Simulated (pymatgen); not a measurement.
# What a change of the lattice constants does to the lines of Mg₃Cd

Mg₃Cd (space group P6₃/mmc, No. 194), a = 6.313 Å and c = 5.074 Å. Kinematic patterns for Co Kα radiation (1.7903 Å), computed for this cell and for copies with all axes scaled by −1.0 % and +2.0 %.

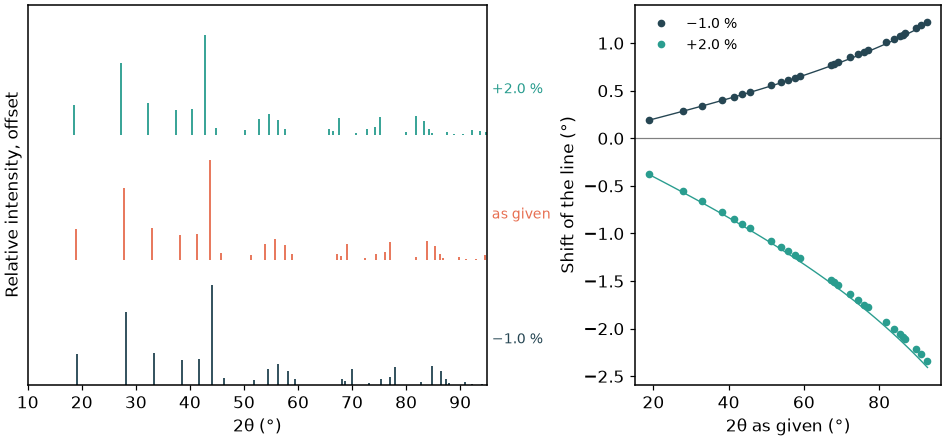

When every axis grows by 2.0 %, (100) at 18.85° moves by −0.37° and (104) at 92.84° by −2.34°. Differentiating Bragg's law gives Δ(2θ) = −2 tan θ · Δd/d (the curves on the right), so the same strain shifts lines at high angles most. That's why lattice constants are best taken from them.

Wall times of the underlying runs (pymatgen, X-ray powder pattern, Mg3Cd): 3 runs, 2.1 to 2.4 s each, on 1 thread of Intel Xeon Platinum 8488C (Sapphire Rapids), shared host.
